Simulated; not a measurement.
# SrAl2S4 (Cccm): V_Al, q = +1, part 2 of 2

One charge state (+1) of a vacancy in SrAl2S4 (Cccm), run in a cell of 56 host atoms with 1 Al taken out.

Plane-wave PAW DFT, PBEsol; relaxation and single points of a defect supercell at fixed charge in a uniform background.

So far: The starting structure; Geometry, PBEsol.

## (2) Geometry, PBEsol (continued)

Level of this step: plane-wave PAW DFT, PBEsol; relaxation of all atoms of a defect supercell at fixed charge in a uniform background.

Relaxation path:

```csv
step,energy less that of the first step (eV),largest force component (eV/Å)
1,0.0000,1.0378
2,-0.5059,0.5755
3,-0.7980,0.8149
4,-1.1848,1.4062
5,-1.7210,1.1906
6,-1.7167,2.6827
7,-1.8969,0.5871
8,-1.9596,0.2165
9,-2.0111,0.1828
10,-2.0635,0.1038
11,-2.1100,0.1232
12,-2.1453,0.0940
13,-2.1506,0.0739
14,-2.1536,0.0172
15,-2.1536,0.0172
```

Relaxation step 6 was tried and not accepted.

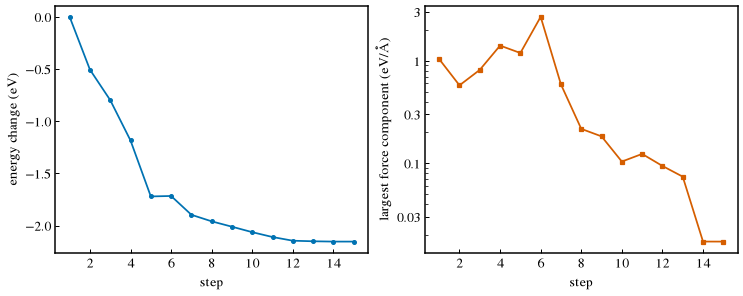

Energy and largest force along the relaxation.

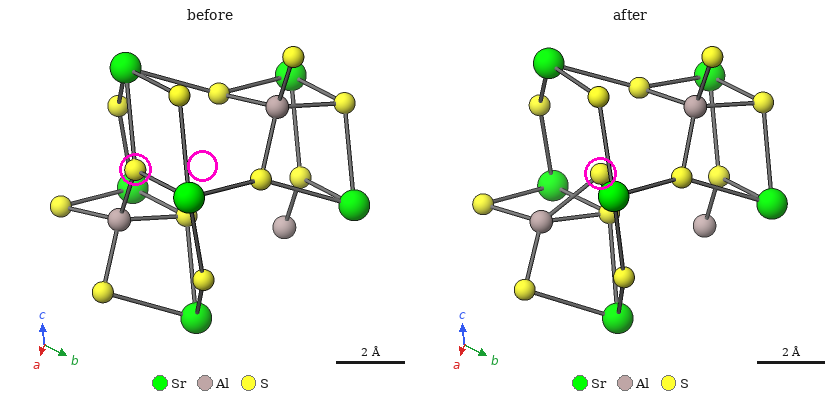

Before and after: the atoms that start within 5 Å of the centre. S27, which moves most, is ringed if it is among them. A ring with no atom in it marks the empty centre.

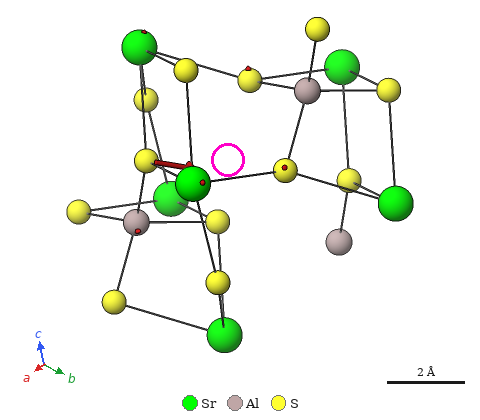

Displacements in the relaxation from the typed sites near the centre, scaled, the mean shift taken out; the longest in the cell stands for 1.66 Å. A ring marks the centre wherever it is empty.

The atoms that moved most (Å, from the sites as typed, ahead of the random displacement, the mean shift of all atoms taken out):

```csv
atom,dx,dy,dz,length
S27,0.718,-1.496,0.013,1.660
S53,0.093,0.112,-0.097,0.175
Al14,-0.084,-0.136,0.009,0.160
Sr4,0.103,0.030,0.091,0.141
Sr8,0.101,0.023,-0.087,0.136
S47,0.048,0.098,0.055,0.122
S31,-0.086,-0.003,0.002,0.086
Sr3,-0.031,-0.015,0.079,0.086
```

The largest force component ends at 0.0172 eV/Å, within the tolerance of 0.02 eV/Å. The energy fell by 2.15 eV, counted from the randomly displaced start.

The atoms nearest to the centre after the run:

| atom | distance (Å) |
| --- | --- |
| S27 | 0.735 |
| S30 | 2.190 |
| S47 | 2.351 |
| S53 | 2.414 |
| Al13 | 2.915 |
| Al14 | 3.051 |
| S25 | 3.667 |
| S42 | 3.789 |
| S51 | 3.791 |
| S31 | 3.815 |
| Sr8 | 3.837 |
| Sr4 | 3.845 |

Among the atoms that came to bonding distance: S30–S27 2.09 Å (from 3.42).

## (3) Single point on the relaxed structure

The relaxed structure is kept and the sampling changed to a 2×2×2 shifted mesh. This run also reports how far each state near the gap is spread, and the spin density at the nuclei.

The sampling is now a 2×2×2 shifted mesh.

qp1_M2.point/input.yaml

```yaml
crystal:
  checkpoint: "../qp1_M2.relax.run"
  host: checkpoint
total_charge: 1
basis:
  ecutwfc: 420
  xc_grid: 2
hamiltonian:
  xc: pbesol
kpoints:
  mp_grid: { grid: [2, 2, 2], shift: [0.5, 0.5, 0.5] }
magnetization:
  spin_polarized: true
  initial_magnetization: 2
  spin_locking: { lock_magnetization: hard }
scf:
  occupations: { method: fermi_dirac, width: 0.01 }
  max_iter: 100
output:
  forces: true
  eigenvalues: true
  charged_corrections:
    epsilon: [5.15, 4.65, 4.64]
    static_epsilon: [9.32, 8.46, 7.92]
    defect_position: [0.619155, 0.380845, 0.62021]
  eigenstates: { localisation: true }
  populations: true
  efg: {}
  band_densities: [{ bands: [v1, v1] }, { bands: [c1, c1] }]
  write_density: true
  write_potential: true
  volumetric_format: npy
  elf: true
checkpoint:
  read: "../qp1_M2.relax.run"
  write: "../qp1_M2.point.run"
  compress: false
  write_wavefunctions: false
  write_every: 100000
```

Command:

```sh
$ dft run input.yaml --threads 8 --pin off --max-ram 22609MiB --backend cpu --events-out ev --progress --plain --runs-dir out
```

Numbers of over 12 decimals in the logs are rounded to 6 here.

The program printed:

```text
[...]
crystal.checkpoint: the structure is that of <dir>, a `relax` run, at its step 15: its result, under pbesol at a charge of 1 e; 55 atoms read, 0 with a starting moment; crystal.structure_sha256 for this input is
Sr: output.efg is read without spin–orbit coupling, which moves field gradients at and beside such atoms by some per cent and up to a factor of two; PAW files take it under magnetization.noncollinear and magnetization.spin_orbit
[...]
Crystal: 55 atoms, lattice volume = 1277.713 Å³
Basis set: ecut = 420 eV, 24919 PW (Γ), exchange–correlation on 200×162×160 points (8 copies of the dense FFT grid, shifted against one another)
Bands: 214, of which v1, the nominal top of the filled ones, is band 158 counted from 1 (157 counted from 0)
Symmetry: 1 space group operations
[...]
k-points: 4 of 8 (time reversal used)
[...]
Starting moments: Σ|m| = 2 μB on 55 of 55 sites; this step starts from the density that it was given
[...]
SCF iter   7: F=-64204.265751 eV  HF=-64204.265751 eV  |F-HF|=4.49e-8  |Δ(HF+E_count)|=   1.60e-7  Δρ=5.69e-7 (↑5.69e-7 ↓5.01e-7)  dr2=2.72e-8  dr2_m=6.38e-10  M=2.000 μB ∫|m|=2.103 μB  ethr=3.16e-11  ⟨swp⟩=14.2  Hψ=13340  notcnv=0
SCF 1 converged in 7 iterations: F = -64204.265751 eV  dr2 = 2.72e-8
[...]
SCF converged after 7 iterations
Stability checked in part: among states of this total moment the steps that led to this state did not find it unstable. No probe was made; neither looks for a lower state of another moment (fixed_total_moment; see scf.lower_state_search)
Magnetization: 2.0000 μB (159.0000 up, 157.0000 down)
Absolute magnetization: 2.1005 μB (∫|ρ↑−ρ↓|, with the PAW one-centre terms)
[...]
Per-site moments (μB) at R_I (Å): [(0.000284754, 1.256648), (0.00192928, 1.264726), (0.00242772, 1.243677), [... 52 left out ...]
Free energy (F): -64204.265751 eV
[...]
Internal energy: -64204.265751 eV  (E = F + TS)
E sigma→0 (E₀):  -64204.265751 eV
Fermi energy:    4.939423 (↑ 5.852682, ↓ 4.664368) eV
[...]
--- Forces (eV/Å), atoms counted from 1 ---
  atom   1  Sr    -0.00001385     0.00162820     0.00140424
  atom   2  Sr     0.00070534    -0.00482515    -0.00137168
  [... 10 atoms left out ...]
  atom  13  Al    -0.01563938     0.00530162     0.02638186
  atom  14  Al    -0.01841245     0.02135474    -0.00072857
  [... 10 atoms left out ...]
  atom  25  S      0.02025600     0.00773207     0.00414354
  [... 1 atom left out ...]
  atom  27  S      0.01983239     0.00742303    -0.04854236
  [... 2 atoms left out ...]
  atom  30  S      0.00057697    -0.00704975     0.00681675
  atom  31  S     -0.02654329    -0.02169492    -0.00516000
  [... 10 atoms left out ...]
  atom  42  S     -0.04079405    -0.00543748     0.00517995
  [... 4 atoms left out ...]
  atom  47  S      0.03040409     0.01008899     0.01458208
  [... 3 atoms left out ...]
  atom  51  S      0.02264442    -0.00727157    -0.00472693
  [... 1 atom left out ...]
  atom  53  S     -0.05270408    -0.00325810     0.00715004
  [... 2 atoms left out ...]
  max |Σ_I F_I| component: 2.33e-5 eV/Å
--- PAW observables at the nuclei: V_zz in 10²¹ V/m², potentials from the cell's mean, atoms counted from 1 ---
  [... 24 lines on atoms farther from the defect left out ...]
  atom  13  Al V_zz =    +1.454834   η = 0.3328   by run symmetry: allowed
            electrostatic potential = -1226.557984 V   contact ρ = 10041.495957 e/Å³   contact ρ_s (e/Å³): all electrons -0.178807, valence -0.178269
  atom  14  Al V_zz =    +3.603615   η = 0.0709   by run symmetry: allowed
[...]
atom  25  S  V_zz =    -5.389804   η = 0.5561   by run symmetry: allowed
[...]
atom  27  S  V_zz =   +17.378107   η = 0.5880   by run symmetry: allowed
[...]
atom  30  S  V_zz =   +24.281426   η = 0.3021   by run symmetry: allowed
[...]
atom  31  S  V_zz =    -5.427473   η = 0.6326   by run symmetry: allowed
[...]
atom  42  S  V_zz =    -5.128538   η = 0.4546   by run symmetry: allowed
[...]
atom  47  S  V_zz =   +13.916885   η = 0.6264   by run symmetry: allowed
[...]
atom  51  S  V_zz =    -5.135513   η = 0.4296   by run symmetry: allowed
[...]
atom  53  S  V_zz =   +14.169934   η = 0.6146   by run symmetry: allowed
[...]
F Makov-Payne    = n/a  (the rows are of the electrons' constant alone; dft place-levels tells what screens the charge)
[...]
--- Band table (eV; the first three rows and the last of 8) ---
[...]
[... further k-points left out ...]
--- Löwdin populations: 55 sites ---
  site symbol       q [e]    m [muB]
     0     Sr      8.3205     0.0001
     1     Sr      8.3219    -0.0005
  [... 10 atoms left out ...]
    12     Al      2.4807    -0.0092
    13     Al      2.4541     0.0640
  [... 10 atoms left out ...]
    24      S      6.5644     0.0103
  [... 1 atom left out ...]
    26      S      5.9739     0.4270
  [... 2 atoms left out ...]
    29      S      6.1936     0.1144
    30      S      6.5916     0.0008
  [... 10 atoms left out ...]
    41      S      6.5613     0.0154
  [... 4 atoms left out ...]
    46      S      6.4877     0.5524
  [... 3 atoms left out ...]
    50      S      6.5619     0.0138
  [... 1 atom left out ...]
    52      S      6.4865     0.5652
  [... 2 atoms left out ...]
  spilling = 0.012303 (of n_electrons = 316.000000)
--- Band densities, each state counted as filled ---
  window                                       electrons  max residual (eV)  cut levels
  bands: [v1, v1]                    1.000000 + 1.000000             2.7e-4           0
  bands: [c1, c1]                    1.000000 + 1.000000             1.9e-4           0
```

It took 1.9 min on 8 threads of Arm Neoverse V2, shared host; peak memory 8.8 GiB.

In the SCF lines HF is the Harris–Foulkes energy and dr2 the Hartree energy of the density residual, in eV; the loop may stop once dr2 is under the threshold and the program's other checks hold. Hψ counts applications of the Hamiltonian.

Under PBEsol at a 2×2×2 shifted mesh the largest force component on this structure is 0.07 eV/Å.

From eigenstates.tsv, first k-point; energies on the run's zero. The participation number counts the atoms that a state is spread over, of 55; bands count from 0.

```
spin  band  energy (eV)  occupation  participation  largest share on  share
down   151        3.905        1.00           28.3               S36   0.07
down   152        4.079        1.00           18.8               S47   0.11
down   153        4.119        1.00           16.0               S53   0.14
down   154        4.149        1.00           27.7               S47   0.09
down   155        4.210        1.00           29.3               S49   0.06
down   156        4.225        1.00           24.5               S36   0.07
down   157        5.098        0.00            6.9               S53   0.25
down   158        5.460        0.00            5.4               S27   0.27
down   159        7.036        0.00            4.1               S27   0.36
down   160        7.899        0.00            7.0              Al14   0.32
down   161        8.341        0.00           40.9               Sr7   0.05
  up   153        4.060        1.00           17.9               S53   0.10
  up   154        4.096        1.00           33.4               S29   0.05
  up   155        4.200        1.00           27.0               S49   0.06
  up   156        4.220        1.00           25.2               S36   0.06
  up   157        4.540        1.00            9.1               S47   0.19
  up   158        4.803        1.00            6.0               S27   0.29
  up   159        6.906        0.00            3.9               S27   0.36
  up   160        7.737        0.00            6.0              Al14   0.34
  up   161        8.327        0.00           41.1               Sr7   0.05
  up   162        8.419        0.00           47.5               Sr5   0.04
  up   163        8.454        0.00           43.5              Al22   0.04
```

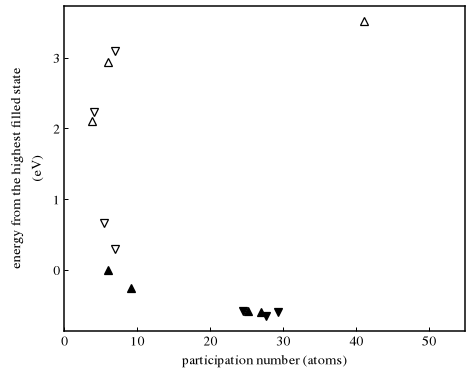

States next to the filling edge at the first k-point: energy against spread. Filled marks are occupied, open marks empty; triangles up and down are the spins.

Under PBEsol at the first k-point of a 2×2×2 shifted mesh, the highest filled state is spin up, spread over 6 of 55 atoms, and the lowest empty one, 0.29 eV above it, is spin down, spread over 7 of 55 atoms.

Valence electrons by atom (Löwdin), nearest atoms first, with the excess over far atoms of the same element, which can also hold differences between inequivalent host sites (the log counts sites from 0):

```
atom  distance from the centre (Å)  electrons  excess
 S27                          0.74      5.974  -0.590
 S30                          2.19      6.194  -0.370
 S47                          2.35      6.488  -0.076
 S53                          2.41      6.487  -0.077
Al13                          2.91      2.481   0.037
Al14                          3.05      2.454   0.010
 S25                          3.67      6.564   0.001
 S42                          3.79      6.561  -0.002
```

The largest moments in the atoms' spheres: S53 0.32, S47 0.32, S27 0.25, S30 0.06, S48 0.03, S41 0.03 μB.

Isotropic hyperfine couplings from the contact spin densities (Fermi contact term with core polarisation, no dipolar part), the largest:

| atom | isotope | distance from the centre (Å) | contact spin density (e/Å³) | A (MHz) |
| --- | --- | --- | --- | --- |
| S27 | 33S | 0.74 | 3.14 | 80.0 |
| Al14 | 27Al | 3.05 | 0.265 | 22.9 |
| Al13 | 27Al | 2.91 | -0.179 | -15.4 |
| S47 | 33S | 2.35 | 0.584 | 14.9 |
| S48 | 33S | 5.60 | 0.495 | 12.6 |
| S53 | 33S | 2.41 | 0.475 | 12.1 |
| Al18 | 27Al | 5.22 | 0.136 | 11.8 |
| S41 | 33S | 5.60 | 0.414 | 10.5 |
| Al17 | 27Al | 5.22 | 0.122 | 10.5 |
| S25 | 33S | 3.67 | 0.144 | 3.7 |

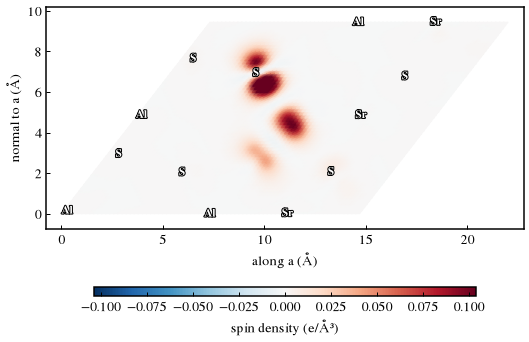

Spin density in the ac plane at fractional y = 0.381, through the centre, with atoms of Sr and Al and S within 0.45 Å of it.

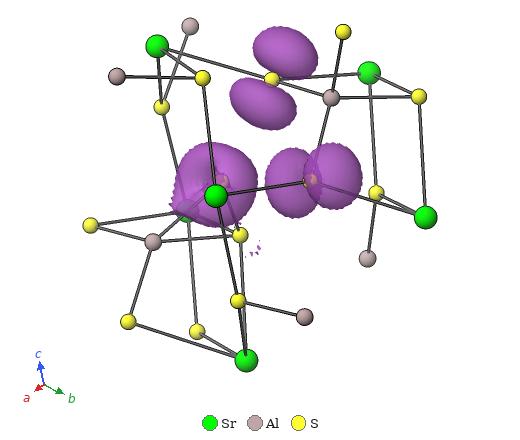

Surface of spin density = 0.041 e/Å³, which holds about 50 % of the integral of its size. Atoms within 5.5 Å of the centre are drawn.

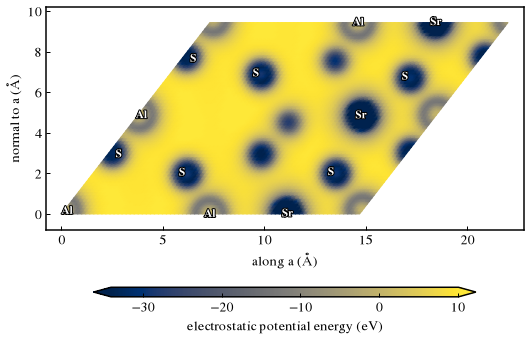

Electrostatic potential energy in the ac plane at fractional y = 0.381, through the centre, with atoms of Sr and Al and S within 0.45 Å of it. With pseudopotentials it is smooth inside the atoms' cores, unlike the true potential.

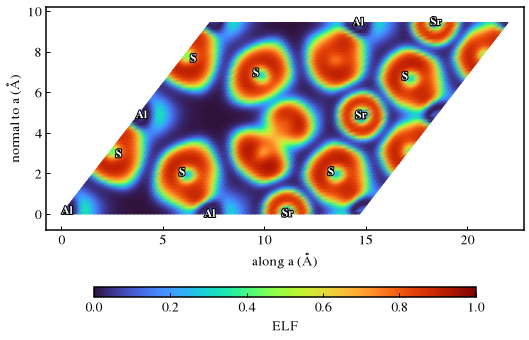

ELF in the ac plane at fractional y = 0.381, through the centre, with atoms of Sr and Al and S within 0.45 Å of it. It is the smooth field of the valence electrons, not physical close to the nuclei.

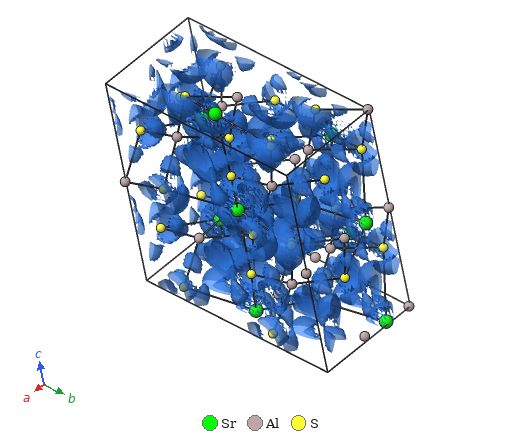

Surface of ELF = 0.85. Bonds to atoms that aren't drawn are left out.

From the caveats of place-levels on the PBEsol run of this state at a 2×2×2 shifted mesh, each cut to its opening words:

- charge +1 (2 μB): it parts from the run at its places by a charge that spreads by about 2 Å along one vector (1.6 Å or more is wide), by the spins about the atoms, where the [...]
- charge +1 (2 μB): its displacements don't fall off away from the defect: farther atoms stand 0.027 Å off the host's places

## (4) What came out

```yaml
charge: +1
total_moment: 2.00 μB, locked in the input
energy_over_the_lowest_state_of_this_charge_uncorrected: 0.53 eV
energy_gained_in_the_first_finished_relaxation_of_this_state_as_set_up: 2.15 eV, from the randomly displaced start
largest_displacement_from_the_ideal_sites: 1.66 Å
atoms_nearest_to_the_centre: S 0.74, S 2.19, S 2.35, S 2.41, Al 2.91, Al 3.05 Å
correction_by_place_levels_image_charge_and_alignment_pbesol: 0.07 eV
highest_filled_state_at_the_first_k_point: spin up, spread over 6 of 55 atoms
lowest_empty_state_at_the_first_k_point: 0.29 eV above it, spin down, spread over 7 of 55 atoms
largest_contact_hyperfine_coupling: 80 MHz (33S, S27)
```

At charge +1 the cell relaxes by 2.15 eV from its start (a figure that depends in part on that start) in its first finished relaxation; after the last one (PBEsol) atoms stand up to 1.66 Å from the ideal sites; at the first k-point the highest filled state is spread over 6 of 55 atoms and the lowest empty one lies 0.29 eV above it. place-levels (PBEsol) holds charge +1 at 0 μB (lowest) and 2 μB (0.49 eV over the lowest), and puts (+1/0) at 0.77 eV above the valence top, with a gap of 3.80 eV. Another run of this charge, with another spin or start, lies 0.53 eV lower under PBEsol at a 2×2×2 shifted mesh, so this is not the ground state. The energy fell by 2.154 eV from the randomly displaced start; against the sites as typed, S27 ends farthest off, by 1.66 Å, once the mean shift is taken out. What this leaves open: PBEsol makes the gap too small and tends to spread out bound carriers.

[Logs are printed without paths, hosts, clocks, repeated set-up lines and the standing remarks that a program may print on its own settings, such as how far it seeks lower states.]

[Hosts, paths, dates, database ids (printed as entryN), source tags and the programs' standing remarks are cut or masked in the printed files.]

[A defect's name tells the site on which it was built; relaxed atoms can leave that site.]

[For some hosts the program warned that the k-mesh of the response run may be too coarse for force constants and the static dielectric constant; such warnings are not shown here.]
